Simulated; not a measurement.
# K on the Ba site in BaLiF₃: how the atoms around it move

K on the Ba site in BaLiF₃, a crystal with space group Pm3̄m: neutral, in a supercell of 80 atoms whose total spin moment was set to 1 μB. The atoms were relaxed with PBEsol.

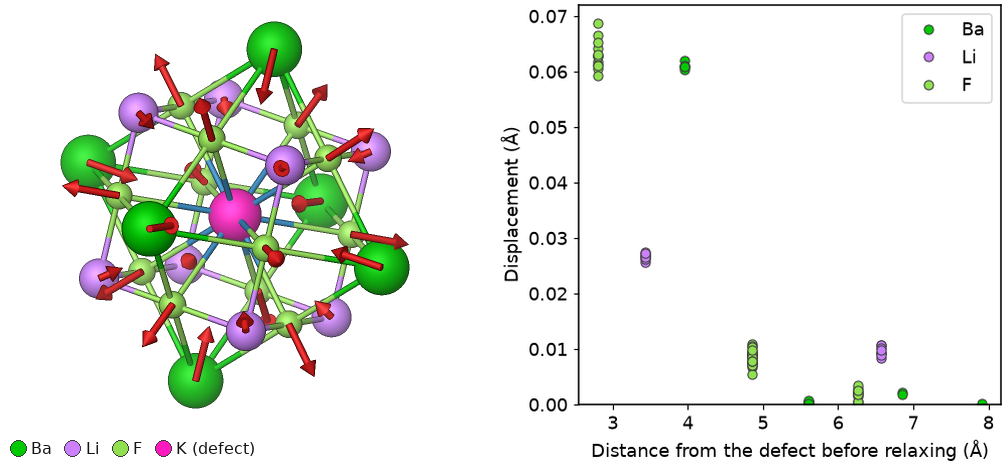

Left: the surroundings of the defect before relaxing, with arrows 22 times as long as the displacements. Right: how far each other atom moves.

The nearest neighbours of the K atom are twelve F. Their distance from it grows from 2.80 to 2.86 Å on average. The largest displacement of another atom is 0.07 Å; beyond 5.6 Å, half the shortest distance between a defect and its periodic image, no atom moves by more than 0.02 Å.

Run time: 6.1 min on 4 threads of Arm Neoverse V2, shared host (relaxation of atoms, PBEsol, spin-polarised, KBa15Li16F48, 80 atoms, k-mesh 1×1×1, cutoff 420 eV).
